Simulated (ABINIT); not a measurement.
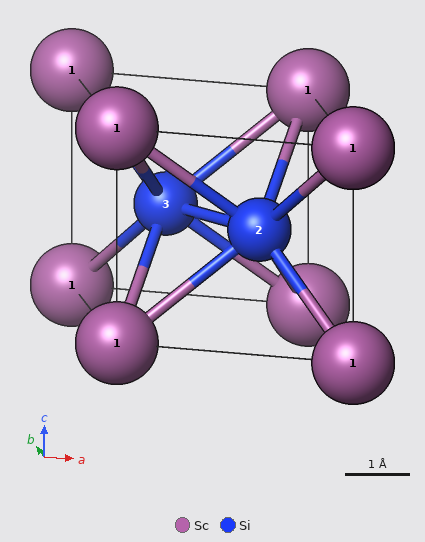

The input geometry (ball-and-stick view of the cell of the calculation, seen slightly off an axis; atoms are numbered from 1 in the order of the input). An atom can appear more than once, as a periodic image. Near neighbours in the periodic cell (some may lie outside the picture): Sc has 12 Si at 2.87 Å; Si has 6 Sc at 2.87 Å and 3 Si at 2.28 Å.

**ScSi₂: elastic calculation (part 1 of 3)**

The run: elastic calculation of ScSi₂ (P6/mmm, 3 atoms in the cell). Method and program: Kohn-Sham DFT of a periodic cell, LDA-PZ, HGH LDA, no spin polarisation (ABINIT 10.8.3).

The structure derives from an entry of the Crystallography Open Database.

Input file:
```
# Datasets
ndtset 2

# Pseudopotentials
pp_dirpath "./"
pseudos "Sc.hgh, Si.hgh"

# Structure
acell 3*1.0
rprim
     7.4640664009     0.0000000000     0.0000000000
    -3.7320332004     6.4640711269     0.0000000000
     0.0000000000     0.0000000000     6.5750957114
ntypat 2
znucl 21 14
natom 3
typat 1 2 2
chkprim 0
chksymtnons 0
tolsym 1.0e-6
xred
            0.0            0.0            0.0
            2/3            1/3            1/2
            1/3            2/3            1/2

# Plane-wave basis
ecut 734.707429 eV
ecutsm 0.5

# k points
ngkpt 6 6 6
nshiftk 1
shiftk 0.0 0.0 0.0

# Exchange and correlation
ixc 2

# Bands and occupations
nband 14
occopt 3
tsmear 0.05 eV

# SCF cycle
nstep 80
diemac 50.0

# Output
prteig 0
prtebands 0
prtwf 0
prtden 0
prtpot 0

# Dataset 1: ground state
kptopt1 1
tolvrs1 1.0e-15
prtwf1 1
tolwfr1 1.0e-14
nbdbuf1 4
nline1 6

# Dataset 2: response at q = 0 to atomic displacements, strain
rfphon2 1
rfstrs2 3
rfatpol2 1 3
rfdir2 1 1 1
getwfk2 1
kptopt2 2
nqpt2 1
qpt2 0.0 0.0 0.0
tolvrs2 1.0e-7
```

File mrgddb.in:
```
merged_DDB
ScSi2
2
runo_DS1_DDB
runo_DS2_DDB
```

File anaddb.abi:
```
ddb_filepath "merged_DDB"
output_file "anaddb.abo"
outdata_prefix "ana"
asr 1
chneut 0
dipdip 0
dieflag 0
enunit 0
elaflag 5
instrflag 1
eivec 1
nph1l 1
qph1l 0.0 0.0 0.0 1.0
```

Launch command:
```bash
abinit run.abi > log 2>&1
mrgddb < mrgddb.in > mrgddb.log 2>&1
anaddb anaddb.abi > anaddb.log 2>&1
```

What the program printed:
```
.Version 10.8.3 of ABINIT
 DATASET    1 : space group P6/m m m (#191); Bravais hP (primitive hexag.)
================================================================================
 Values of the parameters that define the memory need for DATASET  1.
     intxc =       0    ionmov =       0      iscf =       7    lmnmax =       6
     lnmax =       6     mgfft =      36  mpssoang =       3    mqgrid =    3001
     natom =       3  nloc_mem =       1    nspden =       1   nspinor =       1
    nsppol =       1      nsym =      24    n1xccc =       0    ntypat =       2
    occopt =       3   xclevel =       1
       mpw =        2139          nfft =       41472          nkpt =          28
================================================================================
================================================================================

 DATASET    2 : space group P6/m m m (#191); Bravais hP (primitive hexag.)
================================================================================
 Values of the parameters that define the memory need for DATASET  2 (RF).
     intxc =       0      iscf =       7    lmnmax =       6     lnmax =       6
     mgfft =      36  mpssoang =       3    mqgrid =    3001     natom =       3
  nloc_mem =       1    nspden =       1   nspinor =       1    nsppol =       1
      nsym =      24    n1xccc =       0    ntypat =       2    occopt =       3
   xclevel =       1
      nfft =       41472          nkpt =         112
================================================================================
================================================================================

--------------------------------------------------------------------------------
------------- Echo of variables that govern the present computation ------------
--------------------------------------------------------------------------------
 -outvars: echo values of preprocessed input variables --------
            acell      1.0000000000E+00  1.0000000000E+00  1.0000000000E+00 Bohr
              amu      4.49559100E+01  2.80855000E+01
          chkprim           0
      chksymtnons           0
           diemac      5.00000000E+01
             ecut      2.70000000E+01 Hartree
           ecutsm      5.00000000E-01 Hartree
           getwfk1          0
           getwfk2          1
                       outvar_i_n : Printing only first  50 k-points.
              ixc           2
           jdtset        1    2
                       outvar_i_n : Printing only first  50 k-points.
           kptopt1          1
           kptopt2          2
         kptrlatt        6    0    0      0    6    0      0    0    6
          kptrlen      3.94505743E+01
            natom           3
            nband1         14
            nband2         14
           nbdbuf1          4
           nbdbuf2          2
           ndtset           2
            ngfft          36      36      32
             nkpt1         28
             nkpt2        112
            nline1          6
            nline2          4
             nqpt1          0
             nqpt2          1
            nstep          80
             nsym          24
           ntypat           2
                       prtocc : prtvol=0, do not print more k-points.
           occopt           3
        optdriver1          0
        optdriver2          1
           prtden           0
        prtebands           0
           prteig           0
            prtwf1          1
            prtwf2          0
           rfphon1          0
           rfphon2          1
           rfstrs1          0
           rfstrs2          3
            rprim      7.4640664009E+00  0.0000000000E+00  0.0000000000E+00
                      -3.7320332004E+00  6.4640711269E+00  0.0000000000E+00
                       0.0000000000E+00  0.0000000000E+00  6.5750957114E+00
          spgroup         191
           tolsym      1.00000000E-06
           tolvrs1     1.00000000E-15
           tolvrs2     1.00000000E-07
           tolwfr1     1.00000000E-14
           tolwfr2     0.00000000E+00
           tsmear      1.83746611E-03 Hartree
            typat      1  2  2
                       outvars : Printing only first  50 k-points.
           xangst      0.0000000000E+00  0.0000000000E+00  0.0000000000E+00
                       1.9749069187E+00  1.1402130426E+00  1.7396954038E+00
                       1.7638808541E-11  2.2804260851E+00  1.7396954038E+00
            xcart      0.0000000000E+00  0.0000000000E+00  0.0000000000E+00
                       3.7320332005E+00  2.1546903756E+00  3.2875478557E+00
                       3.3332517330E-11  4.3093807513E+00  3.2875478557E+00
             xred      0.0000000000E+00  0.0000000000E+00  0.0000000000E+00
                       6.6666666667E-01  3.3333333333E-01  5.0000000000E-01
                       3.3333333333E-01  6.6666666667E-01  5.0000000000E-01
            znucl       21.00000   14.00000

================================================================================

 chkinp: Checking input parameters for consistency, jdtset=   1.

 chkinp: Checking input parameters for consistency, jdtset=   2.

================================================================================
== DATASET  1 ==================================================================

--- !DatasetInfo
iteration_state: {dtset: 1, }
dimensions: {natom: 3, nkpt: 28, mband: 14, nsppol: 1, nspinor: 1, nspden: 1, mpw: 2139, }
cutoff_energies: {ecut:  27.0, pawecutdg:  -1.0, }
electrons: {nelect:   1.10000000E+01, charge:   0.00000000E+00, occopt:   3.00000000E+00, tsmear:   1.83746611E-03, }
meta: {optdriver: 0, ionmov: 0, optcell: 0, iscf: 7, paral_kgb: 0, }
...

 Exchange-correlation functional for the present dataset will be:
  LDA: Perdew-Zunger-Ceperley-Alder - ixc=2
  J.P.Perdew and A.Zunger, PRB 23, 5048 (1981)

 Real(R)+Recip(G) space primitive vectors, cartesian coordinates (Bohr,Bohr^-1):
 R(1)=  7.4640664  0.0000000  0.0000000  G(1)=  0.1339752  0.0773506  0.0000000
 R(2)= -3.7320332  6.4640711  0.0000000  G(2)=  0.0000000  0.1547013  0.0000000
 R(3)=  0.0000000  0.0000000  6.5750957  G(3)=  0.0000000  0.0000000  0.1520890
 Unit cell volume ucvol=  3.1723690E+02 bohr^3
 Angles (23,13,12)=  9.00000000E+01  9.00000000E+01  1.20000000E+02 degrees

 getcut: wavevector=  0.0000  0.0000  0.0000  ngfft=  36  36  32
         ecut(hartree)=     27.000   => boxcut(ratio)=   2.06196

--- Pseudopotential description ------------------------------------------------
- pspini: atom type   1  psp file is ./Sc.hgh
  21.00000   3.00000     10605                znucl, zion, pspdat
    3    1    2    0      2001   0.00000      pspcod,pspxc,lmax,lloc,mmax,r2well

 pspatm : COMMENT -
  the projectors are not normalized,
  so that the KB energies are not consistent with
  definition in PRB44, 8503 (1991).
  However, this does not influence the results obtained hereafter.

- pspini: atom type   2  psp file is ./Si.hgh
  14.00000   4.00000     10605                znucl, zion, pspdat
    3    1    1    0      2001   0.00000      pspcod,pspxc,lmax,lloc,mmax,r2well

 pspatm : COMMENT -
  the projectors are not normalized,
  so that the KB energies are not consistent with
  definition in PRB44, 8503 (1991).
  However, this does not influence the results obtained hereafter.

   7.14806706E+00                                ecore*ucvol(ha*bohr**3)
--------------------------------------------------------------------------------

================================================================================

--- !BeginCycle
iteration_state: {dtset: 1, }
solver: {iscf: 7, nstep: 80, nline: 6, wfoptalg: 0, }
tolerances: {tolwfr: 1.00E-14, tolvrs: 1.00E-15, }
...

     iter   Etot(hartree)      deltaE(h)  residm     vres2
 ETOT  1  -9.7424093368319    -9.742E+00 1.821E-02 7.424E+01
 ETOT  2  -9.7678296703690    -2.542E-02 3.924E-06 2.225E+01
 ETOT  3  -9.7733075790134    -5.478E-03 1.293E-04 3.886E-01
 ETOT  4  -9.7734073010778    -9.972E-05 1.854E-06 1.507E-03
 ETOT  5  -9.7734076628767    -3.618E-07 1.896E-08 1.286E-04
 ETOT  6  -9.7734076970653    -3.419E-08 5.650E-10 6.636E-08
 ETOT  7  -9.7734076970785    -1.329E-11 2.933E-12 4.204E-10
 ETOT  8  -9.7734076970788    -2.238E-13 2.111E-12 5.045E-12
 ETOT  9  -9.7734076970787     4.796E-14 2.101E-13 3.190E-14
 ETOT 10  -9.7734076970787     3.553E-15 2.199E-14 1.884E-15
 ETOT 11  -9.7734076970787     3.020E-14 9.991E-15 3.718E-17

 At SCF step   11  max residual=  9.99E-15 < tolwfr=  1.00E-14 AND vres2   =  3.72E-17 < tolvrs=  1.00E-15 =>converged.

 Cartesian components of stress tensor (hartree/bohr^3)
  sigma(1 1)= -1.60295580E-05  sigma(3 2)=  0.00000000E+00
  sigma(2 2)= -1.60295581E-05  sigma(3 1)=  0.00000000E+00
  sigma(3 3)=  5.92237046E-06  sigma(2 1)=  0.00000000E+00

--- !ResultsGS
iteration_state: {dtset: 1, }
comment   : Summary of ground state results
lattice_vectors:
- [  7.4640664,   0.0000000,   0.0000000, ]
- [ -3.7320332,   6.4640711,   0.0000000, ]
- [  0.0000000,   0.0000000,   6.5750957, ]
lattice_lengths: [   7.46407,    7.46407,    6.57510, ]
lattice_angles: [ 90.000,  90.000, 120.000, ] # degrees, (23, 13, 12)
lattice_volume:   3.1723690E+02
convergence: {deltae:  3.020E-14, res2:  3.718E-17, residm:  9.991E-15, diffor: null, }
etotal    :  -9.77340770E+00
entropy   :   0.00000000E+00
fermie    :   3.48376324E-01
cartesian_stress_tensor: # hartree/bohr^3
- [ -1.60295580E-05,   0.00000000E+00,   0.00000000E+00, ]
- [  0.00000000E+00,  -1.60295581E-05,   0.00000000E+00, ]
- [  0.00000000E+00,   0.00000000E+00,   5.92237046E-06, ]
pressure_GPa:   2.5632E-01
xred      :
- [  0.0000E+00,   0.0000E+00,   0.0000E+00, Sc]
- [  6.6667E-01,   3.3333E-01,   5.0000E-01, Si]
- [  3.3333E-01,   6.6667E-01,   5.0000E-01, Si]
cartesian_forces: # hartree/bohr
- [ -1.53919044E-27,  -8.88652011E-28,  -0.00000000E+00, ]
- [  3.07838087E-27,  -3.55460805E-27,  -0.00000000E+00, ]
- [ -1.53919044E-27,   4.44326006E-27,  -0.00000000E+00, ]
force_length_stats: {min:   1.77730402E-27, max:   4.70230445E-27, mean:   3.72730431E-27, }
...

 Integrated electronic density in atomic spheres:
 ------------------------------------------------
 Atom  Sphere_radius  Integrated_density
    1        2.00000          0.97789090
    2        2.00000          1.87460477
    3        2.00000          1.87460477
================================================================================

 ----iterations are completed or convergence reached----

 Mean square residual over all n,k,spin=   51.010E-16; max=  99.912E-16
 reduced coordinates (array xred) for    3 atoms
       0.000000000000      0.000000000000      0.000000000000
       0.666666666667      0.333333333333      0.500000000000
       0.333333333333      0.666666666667      0.500000000000
 rms dE/dt=  1.9899E-26; max dE/dt=  3.4466E-26; dE/dt below (all hartree)
    1       0.000000000000      0.000000000000      0.000000000000
    2      -0.000000000000      0.000000000000      0.000000000000
    3       0.000000000000     -0.000000000000      0.000000000000

 cartesian coordinates (angstrom) at end:
    1      0.00000000000000     0.00000000000000     0.00000000000000
    2      1.97490691868055     1.14021304256365     1.73969540380923
    3      0.00000000001764     2.28042608512730     1.73969540380923
```

A run of the LDA-PZ elastic-constant calculation behind this (3 atoms in its input) took 6.2 min on one thread of Arm Neoverse V1. The host was shared with other jobs, which can slow a run.
